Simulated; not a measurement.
**BP (F-43m): modes against uniaxial strain along [110]**

Wanted: the shifts of the zone-centre modes of BP (F-43m) with strain.

Main program and level: unnamed code; DFT PBE, scalar-relativistic, plane waves, PAW; PAW set soft_1.

### 1. Set-up

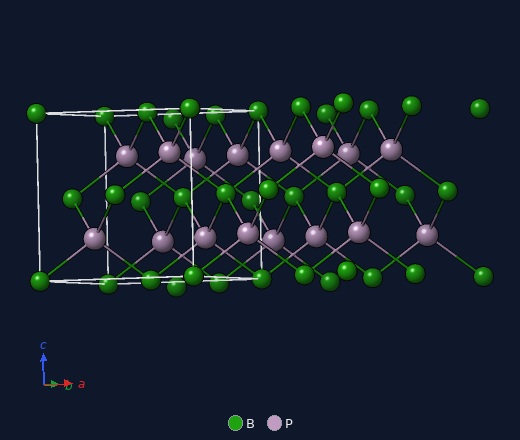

The starting structure, seen slightly off an axis (boron green, phosphorus pink). 2×2×1 cells are drawn. This picture shows the conventional cell, with its axes. Bonds to atoms that aren't drawn are left out. Some periodic images of atoms are drawn too.

### 2. Relaxation

Harmonic phonons are second derivatives at a point where the forces vanish, and they are wanted at zero stress, so atoms and cell are relaxed first.

Input file input.yaml:

```yaml
crystal:
  lattice:
    - [0.0, 2.269, 2.269]
    - [2.269, 0.0, 2.269]
    - [2.269, 2.269, 0.0]
  atoms:
    - { symbol: B, position: [0.0, 0.0, 0.0] }
    - { symbol: P, position: [0.75, 0.75, 0.75] }
kpoints:
  mp_grid: { grid: [10, 10, 10] }
hamiltonian:
  xc: pbe
  pseudopotentials: { kind: paw, paw: { folder: soft_1 } }
scf:
  occupations: { method: gaussian, width: 0.02 }
output:
  forces: true
  stress: true
  eigenvalues: true
relax:
  adjacent_minimum: "off"
  f_tol: 0.005
  max_steps: 80
  cell: { stress_tol: 0.05 }
```

Started as:

```sh
$ dft run input.yaml --threads 4 --pin off --max-ram 10240MiB --backend cpu --events-out ev --progress --plain --runs-dir out
```

Numbers of over 12 decimals in the logs are rounded to 6 here.

Output:

```text
Engine: dft, aarch64-unknown-linux-gnu
Pseudopotentials: kind: paw
Pseudopotential: B, paw, valence charge 3, recommended cutoff 420 eV (normal), soft_1/B.paw
Pseudopotential: P, paw, valence charge 5, recommended cutoff 420 eV (normal), soft_1/P.paw
Functional definition: PBE
  parameter kappa = 0.804
  parameter beta = 0.066725
  exchange = pbe_x(kappa = kappa, mu = beta*pi^2/3)
  correlation = pbe_c(beta = beta)
Crystal: 2 atoms, lattice volume = 23.363 Å³
Basis set: ecut = 420 eV, 459 PW (Γ), exchange–correlation on 48×48×48 points (8 copies of the dense FFT grid, shifted against one another)
Bands: 8, of which v1, the nominal top of the filled ones, is band 4 counted from 1 (3 counted from 0)
Symmetry: 24 space group operations
Space group: F-43m (ITA 216), of the structure as read, at distance tolerance 2.9e-5 Å
k-points: 47 of 1000 (time reversal used)
Non-local potential: B, projectors of the file, l = 0: 2, l = 1: 2, l = 2: 1
Non-local potential: P, projectors of the file, l = 0: 2, l = 1: 2, l = 2: 1
PAW form: soft (Blöchl's): semilocal exchange-correlation on the pseudo side does not see the compensation charge
PAW one-centre angular grid: B, 110 points (default); XC on 64 Gauss nodes
PAW one-centre angular grid: P, 110 points (default); XC on 64 Gauss nodes
Initial density: superposition of atomic densities (chi_scale 0.1, normalization cell, long waves kept (reshape's long-wave potential 0.00 eV rms))
Initial wavefunctions: pseudopotential atomic-orbital guess
Functional: x = pbe(κ = 0.804, μ = 0.219515), c = pbe(β = 0.066725)
SCF iter   1: F=—  HF=-913.156533 eV  |F-HF|=—  |Δ(HF+E_count)|=         —  Δρ=9.14e-2  dr2=2.19e0  ethr=3.10e-3  ⟨swp⟩=6.3  Hψ=3554  notcnv=0
preconditioner: auto → none  [insulator: Δε(μ)=1.935 eV  Ē_g=12.929 eV  σ=0.020 eV  W_gap=1.00  n_scr=0 (ndim 8)  ℏωp=21.7 eV  f_vac=0.000  D(μ)=0.00/eV (n_scr^D=0)  ε∞_Penn≈3.8]
SCF iter   2: F=—  HF=-912.488721 eV  |F-HF|=—  |Δ(HF+E_count)|=   6.68e-1  Δρ=3.03e-2  dr2=1.62e-1  ethr=3.10e-3  ⟨swp⟩=3.0  Hψ=1172  notcnv=0
SCF iter   3: F=—  HF=-912.450750 eV  |F-HF|=—  |Δ(HF+E_count)|=   3.80e-2  Δρ=1.22e-2  dr2=2.22e-2  ethr=2.02e-3  ⟨swp⟩=3.0  Hψ=738  notcnv=0
SCF iter   4: F=—  HF=-912.447429 eV  |F-HF|=—  |Δ(HF+E_count)|=   3.32e-3  Δρ=1.42e-3  dr2=2.27e-4  ethr=2.77e-4  ⟨swp⟩=2.6  Hψ=669  notcnv=0
SCF iter   5: F=—  HF=-912.447502 eV  |F-HF|=—  |Δ(HF+E_count)|=   7.28e-5  Δρ=1.19e-4  dr2=1.85e-6  ethr=2.84e-6  ⟨swp⟩=2.5  Hψ=625  notcnv=0
SCF iter   6: F=—  HF=-912.447502 eV  |F-HF|=—  |Δ(HF+E_count)|=   5.49e-8  Δρ=1.17e-5  dr2=3.90e-8  ethr=1.25e-9  ⟨swp⟩=7.4  Hψ=2306  notcnv=0
SCF iter   7: F=-912.447502 eV  HF=-912.447502 eV  |F-HF|=8.41e-11  |Δ(HF+E_count)|=   6.22e-9  Δρ=1.17e-6  dr2=2.84e-10  ethr=4.88e-10  ⟨swp⟩=2.5  Hψ=1342  notcnv=0
SCF 1 converged in 7 iterations: F = -912.447502 eV  dr2 = 2.84e-10
  greatest PAW one-centre occupation: 0.766 electrons in one spin orbital (limit 2), on the P atom at site 1 (counted from 0), in its partial waves of l = 0
relax step   1: F+E_penalty+E_count = -912.44750164 eV  Δ(F+E_penalty+E_count) = +0.000e0 eV  max|allowed force component| = 3.146e-16 eV/Å  Δτ_max = 0.0000 Å  P = +1.117 GPa  Ω = 23.363 Å³  (7 SCF iters, dr2 threshold 1.00e-7 eV, accepted)
Crystal: 2 atoms, lattice volume = 23.451 Å³
Initial density: handed on by an earlier stage of this run
Initial wavefunctions: those handed on with the density
iter 1 solved again at ethr=1.72e-6 eV; its pass at ethr=3.10e-3 eV (dr2=1.38e-4 eV) is discarded
SCF iter   1: F=—  HF=-912.447947 eV  |F-HF|=—  |Δ(HF+E_count)|=         —  Δρ=6.58e-4  dr2=1.38e-4  ethr=1.72e-6  ⟨swp⟩=1.6  Hψ=3528  notcnv=0
preconditioner: auto → none  [insulator: Δε(μ)=1.244 eV  Ē_g=12.771 eV  σ=0.020 eV  W_gap=1.00  n_scr=0 (ndim 8)  ℏωp=21.7 eV  f_vac=0.000  D(μ)=0.00/eV (n_scr^D=0)  ε∞_Penn≈3.9]
SCF iter   2: F=—  HF=-912.447904 eV  |F-HF|=—  |Δ(HF+E_count)|=   4.35e-5  Δρ=1.55e-4  dr2=6.78e-6  ethr=1.72e-6  ⟨swp⟩=2.2  Hψ=547  notcnv=0
SCF iter   3: F=—  HF=-912.447902 eV  |F-HF|=—  |Δ(HF+E_count)|=   1.70e-6  Δρ=5.45e-5  dr2=8.24e-7  ethr=8.48e-8  ⟨swp⟩=2.0  Hψ=565  notcnv=0
SCF iter   4: F=-912.447902 eV  HF=-912.447902 eV  |F-HF|=1.05e-8  |Δ(HF+E_count)|=   6.10e-8  Δρ=8.84e-6  dr2=1.04e-8  ethr=2.50e-9  ⟨swp⟩=6.7  Hψ=2066  notcnv=0
SCF 2 converged in 4 iterations: F = -912.447902 eV  dr2 = 1.04e-8
  greatest PAW one-centre occupation: 0.765 electrons in one spin orbital (limit 2), on the P atom at site 1 (counted from 0), in its partial waves of l = 0
relax step   2: F+E_penalty+E_count = -912.44790214 eV  Δ(F+E_penalty+E_count) = -4.005e-4 eV  max|allowed force component| = 1.064e-16 eV/Å  Δτ_max = 0.0000 Å  P = +0.497 GPa  Ω = 23.451 Å³  energy of the carried Pulay correction = -3.994e-5 eV  (4 SCF iters, dr2 threshold 2.00e-7 eV, accepted)
Crystal: 2 atoms, lattice volume = 23.521 Å³
iter 1 solved again at ethr=1.11e-6 eV; its pass at ethr=3.10e-3 eV (dr2=8.85e-5 eV) is discarded
SCF iter   1: F=—  HF=-912.448010 eV  |F-HF|=—  |Δ(HF+E_count)|=         —  Δρ=5.27e-4  dr2=8.88e-5  ethr=1.11e-6  ⟨swp⟩=1.6  Hψ=3501  notcnv=0
preconditioner: auto → none  [insulator: Δε(μ)=1.249 eV  Ē_g=12.749 eV  σ=0.020 eV  W_gap=1.00  n_scr=0 (ndim 8)  ℏωp=21.7 eV  f_vac=0.000  D(μ)=0.00/eV (n_scr^D=0)  ε∞_Penn≈3.9]
SCF iter   2: F=—  HF=-912.447982 eV  |F-HF|=—  |Δ(HF+E_count)|=   2.82e-5  Δρ=1.25e-4  dr2=4.48e-6  ethr=1.11e-6  ⟨swp⟩=2.2  Hψ=546  notcnv=0
SCF iter   3: F=—  HF=-912.447981 eV  |F-HF|=—  |Δ(HF+E_count)|=   1.03e-6  Δρ=4.48e-5  dr2=5.55e-7  ethr=5.60e-8  ⟨swp⟩=2.0  Hψ=565  notcnv=0
SCF iter   4: F=-912.447980 eV  HF=-912.447980 eV  |F-HF|=8.38e-9  |Δ(HF+E_count)|=   1.24e-8  Δρ=7.56e-6  dr2=7.69e-9  ethr=2.50e-9  ⟨swp⟩=6.2  Hψ=2008  notcnv=0
SCF 3 converged in 4 iterations: F = -912.447980 eV  dr2 = 7.69e-9
relax step   3: F+E_penalty+E_count = -912.44798050 eV  Δ(F+E_penalty+E_count) = -7.836e-5 eV  max|allowed force component| = 7.401e-17 eV/Å  Δτ_max = 0.0000 Å  P = +0.005 GPa  Ω = 23.521 Å³  energy of the carried Pulay correction = -7.203e-5 eV  (4 SCF iters, dr2 threshold 2.00e-7 eV, accepted)
Initial wavefunctions: pseudopotential atomic-orbital guess (no wavefunctions were taken with the density)
iter 1 solved again at ethr=2.32e-6 eV; its pass at ethr=3.10e-3 eV (dr2=1.85e-4 eV) is discarded
SCF iter   1: F=—  HF=-912.448052 eV  |F-HF|=—  |Δ(HF+E_count)|=         —  Δρ=1.32e-5  dr2=1.25e-8  ethr=2.32e-6  ⟨swp⟩=2.6  Hψ=4645  notcnv=0
eigensolver tolerance schedule: the retry pair's looser diagonalisation over-reported the residual by 14820.29 of it (diagonalisation noise at an unbounded share of the residual, at the tolerance the schedule requests for it); recorded, not acted on — ethr = c·dr2/N_el stays at c = 1.0e-1
preconditioner: auto → none  [insulator: Δε(μ)=1.252 eV  Ē_g=12.749 eV  σ=0.020 eV  W_gap=1.00  n_scr=0 (ndim 8)  ℏωp=21.7 eV  f_vac=0.000  D(μ)=0.00/eV (n_scr^D=0)  ε∞_Penn≈3.9]
SCF iter   2: F=—  HF=-912.448049 eV  |F-HF|=—  |Δ(HF+E_count)|=   2.26e-6  Δρ=6.91e-6  dr2=3.73e-9  ethr=1.56e-10  ⟨swp⟩=3.6  Hψ=746  notcnv=0
SCF iter   3: F=—  HF=-912.448049 eV  |F-HF|=—  |Δ(HF+E_count)|=   7.61e-9  Δρ=2.23e-6  dr2=9.55e-10  ethr=4.66e-11  ⟨swp⟩=2.1  Hψ=551  notcnv=0
SCF iter   4: F=—  HF=-912.448049 eV  |F-HF|=—  |Δ(HF+E_count)|=  3.01e-10  Δρ=3.29e-7  dr2=2.75e-11  ethr=1.19e-11  ⟨swp⟩=2.4  Hψ=579  notcnv=0
SCF iter   5: F=-912.448049 eV  HF=-912.448049 eV  |F-HF|=5.68e-13  |Δ(HF+E_count)|=  4.21e-12  Δρ=6.70e-8  dr2=3.15e-13  ethr=1.00e-12  ⟨swp⟩=6.7  Hψ=1926  notcnv=0
SCF 4 converged in 5 iterations: F = -912.448049 eV  dr2 = 3.15e-13
relax step   4: F+E_penalty+E_count = -912.44804938 eV  Δ(F+E_penalty+E_count) = -6.888e-5 eV  max|allowed force component| = 6.708e-17 eV/Å  Δτ_max = 0.0000 Å  P = +0.010 GPa  Ω = 23.521 Å³  stress off target by 1.00e-2 GPa  SCF on the basis re-selected at this cell (its energy is not comparable with the rows above)  (5 SCF iters)
basis re-selected at this cell: Δ(F+E_penalty+E_count) = -6.888e-5 eV, ΔP = +0.005 GPa vs the last step (what re-selecting the basis moved, of the pressure what is left beyond the Pulay correction that the steps carried, after the strain that the cell walked since its last selection, with what the two solves' SCF thresholds leave and, on support functions, any second-order correction that the steps lacked; it is no m [...]
SCF converged after 5 iterations
Free energy (F): -912.448049 eV
Harris-Foulkes:  -912.448049 eV  (|F-HF|=5.68e-13)
Internal energy: -912.448049 eV  (E = F + TS)
E sigma→0 (E₀):  -912.448049 eV
Fermi energy:    9.778109 eV
--- Per-component energies (eV) ---
  E_band       = 21.495963
  E_kinetic    = 120.319793
  E_local      = -62.056235  (includes V_loc(G=0)·N_el)
  E_nonlocal   = 39.860287
  E_hartree    = 17.239797
  E_xc         = -106.710858
  E_vxc        = -100.939551  (∫ρ·V_xc dr)
  E_paw        = -636.250262  (= ΣΔE_a)
  E_vpaw       = -10.167932  (= ΣTr[D̂ρ^β])
  E_aug_tail   = 0.000006  (compensation charges beyond the density's cutoff)
  E_ewald      = -284.850577
  E_smearing   = -0.000000  (= −TS)
  E_closure    = 0.000000  (closes the sum)
  Σ components = -912.448049   (vs F -912.448049, Δ=0.00e0)
--- Forces (eV/Å), atoms counted from 1 ---
  atom   1  B      0.00000000     0.00000000     0.00000000
  atom   2  P      0.00000000     0.00000000    -0.00000000
  max |Σ_I F_I| component: 1.62e-16 eV/Å
--- Stress (GPa, compression-positive) ---
        0.010050       0.000000       0.000000
        0.000000       0.010050       0.000000
        0.000000       0.000000       0.010050
  P = ⅓ Tr σ = 0.0100 GPa (0.100 kbar)
--- Band table (eV; the first three rows and the last of 47) ---
  k-point 0: bands = ["-6.2442", "9.1520", "9.1520", "9.1520", "12.5464", "12.5464", "12.5464", "16.4194"]
  k-point 1: bands = ["-6.0651", "7.8569", "8.8597", "8.8597", "12.9505", "12.9505", "12.9725", "16.9478"]
  k-point 2: bands = ["-5.5347", "5.5265", "8.3041", "8.3041", "13.1548", "13.6649", "13.6649", "18.1401"]
  k-point 46: bands = ["-1.1861", "1.0575", "3.6631", "3.8334", "13.7537", "14.5434", "17.3400", "17.7830"]
--- Relaxed structure (3 steps of the walk, 3 accepted, 1 SCFs on fresh bases) ---
  F+E_penalty+E_count = -912.44804938 eV   max|allowed force component| = 6.708e-17 eV/Å   (the final SCF, on the basis selected at the relaxed cell)
  cell:  # Å, volume = 23.5213 Å³
    - [0, 2.274105, 2.274105]
    - [2.274105, 0, 2.274105]
    - [2.274105, 2.274105, 0]
  atoms:
    - { symbol: B, position: [0, 0, 0] }
    - { symbol: P, position: [0.750000, 0.750000, 0.750000] }
```

The job ended after 1.4 s (4 threads of Arm Neoverse V2, shared host; peak memory 0.28 GiB).

Relaxation path:

| step | energy less that of the first step (eV) | largest force component (eV/Å) | pressure (GPa) | volume (Å³) |
| --- | --- | --- | --- | --- |
| 1 | 0.0000 | 0.0000 | 1.12 | 23.36 |
| 2 | -0.0004 | 0.0000 | 0.50 | 23.45 |
| 3 | -0.0005 | 0.0000 | 0.01 | 23.52 |
| 4* | -0.0005 | 0.0000 | 0.01 | 23.52 |

Relaxation steps marked * repeat the geometry before them on a plane-wave basis chosen anew for their cell, so energy and pressure can jump there.

Forces are held to the 24 operations that the run works with; a distortion that breaks them can't arise in this run.

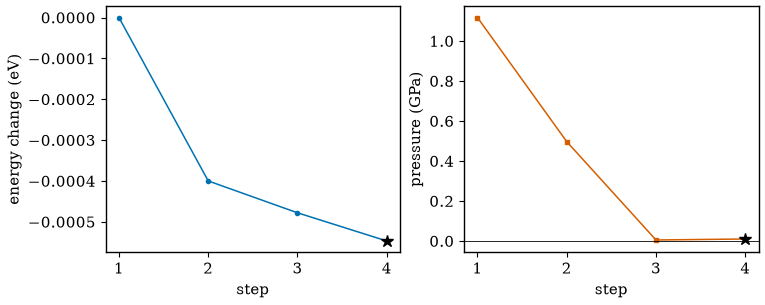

Energy and pressure along the relaxation. Stars mark steps on a basis chosen anew.

| conventional cell, symmetrised | before | after | change |
| --- | --- | --- | --- |
| a (Å) | 4.538 | 4.548 | +0.2 % |
| b (Å) | 4.538 | 4.548 | +0.2 % |
| c (Å) | 4.538 | 4.548 | +0.2 % |
| volume (Å³/atom) | 11.68 | 11.76 | +0.7 % |

The relaxed structure:

```xyz
2
Lattice="0.0000 2.2741 2.2741 2.2741 0.0000 2.2741 2.2741 2.2741 0.0000" Properties=species:S:1:pos:R:3 pbc="T T T"
B     0.0000    0.0000    0.0000
P     3.4112    3.4112    3.4112
```

This step gave:

```
pressure          : 0.01005 GPa
gap on the k-mesh : 1.252 eV
volume per atom   : 11.76 Å³
```

In this step the volume went from 11.68 to 11.76 Å³/atom.

### 3. Tight relaxation

Phonons need small forces and stress, so the relaxation is finished with tight tolerances on 12×12×12 k points.

input.yaml, the sections that differ from step 2:

```yaml
crystal:
  lattice:
    - [0.0, 2.2741054671, 2.2741054671]
    - [2.2741054671, 0.0, 2.2741054671]
    - [2.2741054671, 2.2741054671, 0.0]
  atoms:
    - { symbol: B, position: [0.0, 0.0, 0.0] }
    - { symbol: P, position: [0.75, 0.75, 0.75] }
kpoints:
  mp_grid: { grid: [12, 12, 12] }
scf:
  occupations: { method: fixed }
relax:
  adjacent_minimum: "off"
  f_tol: 0.001
  max_steps: 60
  cell: { stress_tol: 0.01 }
# hamiltonian, output: as in step 2
```

Output:

```text
[...]
Crystal: 2 atoms, lattice volume = 23.521 Å³
Basis set: ecut = 420 eV, 459 PW (Γ), exchange–correlation on 48×48×48 points (8 copies of the dense FFT grid, shifted against one another)
Bands: 8, of which v1, the nominal top of the filled ones, is band 4 counted from 1 (3 counted from 0)
Symmetry: 24 space group operations
[...]
k-points: 72 of 1728 (time reversal used)
[...]
P = ⅓ Tr σ = 0.0079 GPa (0.079 kbar)
--- Band table (eV; the first three rows and the last of 72) ---
[...]
--- Relaxed structure (1 steps of the walk, 1 accepted, 1 SCFs on fresh bases) ---
[...]
cell:  # Å, volume = 23.5213 Å³
    - [0.0, 2.2741054671, 2.2741054671]
    - [2.2741054671, 0.0, 2.2741054671]
    - [2.2741054671, 2.2741054671, 0.0]
  atoms:
    - { symbol: B, position: [0.0, 0.0, 0.0] }
    - { symbol: P, position: [0.75, 0.75, 0.75] }
[key lines of the parts left out:]
SCF converged after 5 iterations
Free energy (F): -912.448315 eV
Fermi energy:    9.151896 eV
```

Run time: 1.1 s. Hardware: 4 threads; peak memory 0.28 GiB; 3.7 s of CPU time.

Little changed from the start: no atom moved by 0.005 Å and no cell edge by 0.1 %.

Numbers from this step:

| Quantity | Value |
| --- | --- |
| pressure | 0.007948 GPa |
| gap on the k-mesh | 1.249 eV |

The forces vanish by symmetry and the pressure is 0.008 GPa, within the tolerances set. The cell now holds 11.76 Å³/atom.

[end of part 1 of 3]

[Logs are printed without paths, hosts, clocks, repeated set-up lines and the standing remarks that a program may print on its own settings, such as how far it seeks lower states.]

[Hosts, paths, dates, database ids (printed as entryN), source tags and the programs' standing remarks are cut or masked in the printed files.]
